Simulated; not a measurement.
# Phonon dispersion of CsBr

CsBr (space group Pm3̄m, No. 221), a = 4.139 Å. Frequencies computed with LDA from displaced atoms in supercells that cover a 6 × 6 × 6 mesh of wavevectors (a plane-wave cutoff of 420 eV and 6 × 6 × 6 k-points for the unit cell), at the computed lattice constants. The density of states beside it is slightly smoothed.

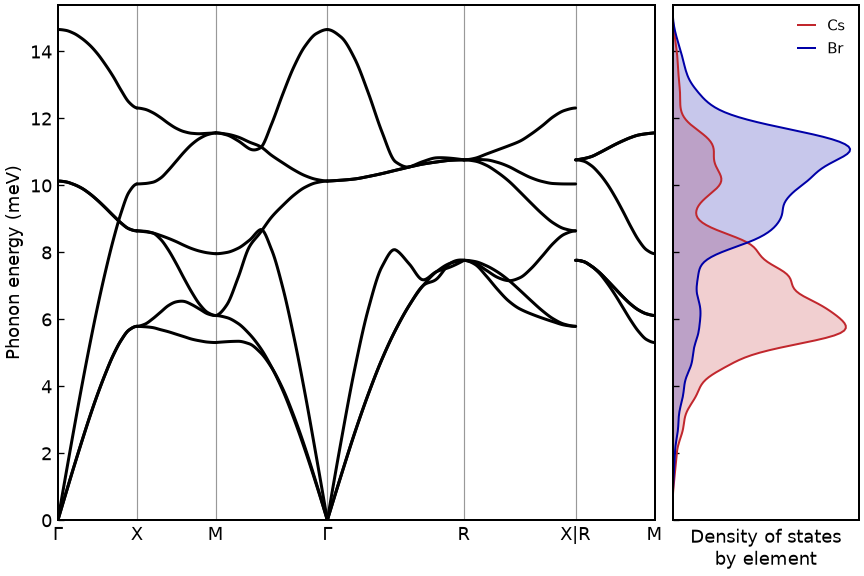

Six branches are drawn, three for each of the two atoms of the primitive cell. On the lines shown the spectrum ends at 14.7 meV, at Γ. In the lowest 30 % of the frequency range Cs has 69 % of the density of states, in the highest quarter Br has 81 %. Half of the modes lie below 8.4 meV. The slopes of the acoustic branches next to Γ give speeds of sound towards X of 1.6 km/s for the two transverse waves and 2.7 km/s for the longitudinal one. Along Γ–X, for example, the two lowest branches coincide: they are the transverse acoustic pair, which reaches 5.8 meV at X. The zero-point energy comes to 12.6 meV per atom. The LO–TO splitting is included. It puts the highest mode at Γ, approached from X, at 14.7 meV; without it all modes there would lie at 10.1 meV or below.

Measured cost: 35 min on 8 threads of Intel Xeon at 2.70GHz, shared host (finite-displacement phonons and thermal conductivity, LDA, CsBr, 2 atoms in the unit cell, k-mesh 6×6×6, cutoff 420 eV, q-mesh 6×6×6, third-order supercell 3×3×3, dense mesh 15×15×15).
